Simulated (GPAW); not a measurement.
# A resonance of the F K edge of BaF2 (Frankdicksonite, Fm-3m) against bond length

The cell was scaled uniformly, with the atoms at fixed fractional places, and the F K spectrum of atom 2 (4 Ba at 2.68 Å (tetrahedral, site symmetry -43m) at V × 1) was computed each time (GPAW, LDA, full core hole (charged cell), 12-atom cell with 6.2 Å between holes, 4×4×4 k points, dipole transitions, Gaussian full width 0.9 eV up to 4 eV, rising linearly to 3.5 eV at 25 eV). One of the maxima over 12 eV that can be followed through the series is drawn at random; its energy counts from each run's own zero, the lowest empty level, and is refined by a parabola through three grid points.

| volume | nearest distance R (Å) | maximum (eV) |
| --- | --- | --- |
| V × 0.97 | 2.658 | 18.50 |
| V × 1 | 2.685 | 18.20 |
| V × 1.03 | 2.711 | 17.91 |
| V × 1.09 | 2.763 | ? |

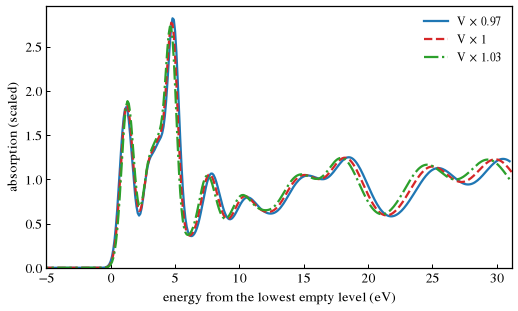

The spectra of the runs whose value is given.

**Question.** A scattering resonance should follow E = a + b/R². Fit this to the given rows and predict the maximum at V × 1.09.

With x = 1/R²: 0.14154, 0.13871 and 0.13606 Å⁻², mean 0.13877; the mean of E is 18.203 eV. Σ(x − x̄)(E − Ē) = 0.001617 and Σ(x − x̄)² = 1.502e-05, so b = 107.6 eV Å² and a = 18.203 − 107.6 × 0.13877 = 3.27 eV. The line passes the given rows within 0.00 eV. At R = 2.763 Å, x = 0.13099 and E = 17.37 eV. The run gives 17.38 eV: the extrapolation misses by -0.01 eV, against a total move of 1.12 eV over the series. The offset a shouldn't be read as the rule's energy origin: the zero itself moves with volume. Over so small a range of R any smooth trend fits this form. The holes are only 6.2 Å apart, so the shape is probably not converged with cell size; no larger cell was run here. The mesh is coarse (0.25 Å⁻¹ between points), so small maxima may be mesh ripples.

Wall times in the study that this comes from, which may hold more runs than are used here (GPAW, LDA, BaF2, cutoff 500 eV), all on 2 MPI ranks of Arm Neoverse V1, shared host:

| run | atoms | k-mesh | spectrum's k-mesh | empty bands | core hole | wall time |
| --- | --- | --- | --- | --- | --- | --- |
| SCF | 3 | 7×7×7 | – | – | – | 9.8 s |
| core-level spectrum | 12 | 3×3×3 | 4×4×4 | 144 | FCH | 3.9 min |
| core-level spectrum | 12 | 3×3×3 | 4×4×4 | 140 | FCH | 4.1 min |
| core-level spectrum | 12 | 3×3×3 | 4×4×4 | 149 | FCH | 5.4 min |
| core-level spectrum | 12 | 3×3×3 | 4×4×4 | 157 | FCH | 6.4 min |

[Hosts, paths, dates, database ids (printed as entryN), source tags and the programs' standing remarks are cut or masked in the printed files.]

[Lists of maxima count a maximum above −3 eV only where it reaches 4 % of the highest in the window and stands out from its surroundings by 2 % of it (1.5 % where it reaches 55 %); shoulders and weaker maxima are passed over, and of the rest the first, up to two pre-edge ones and the few strongest are named.]
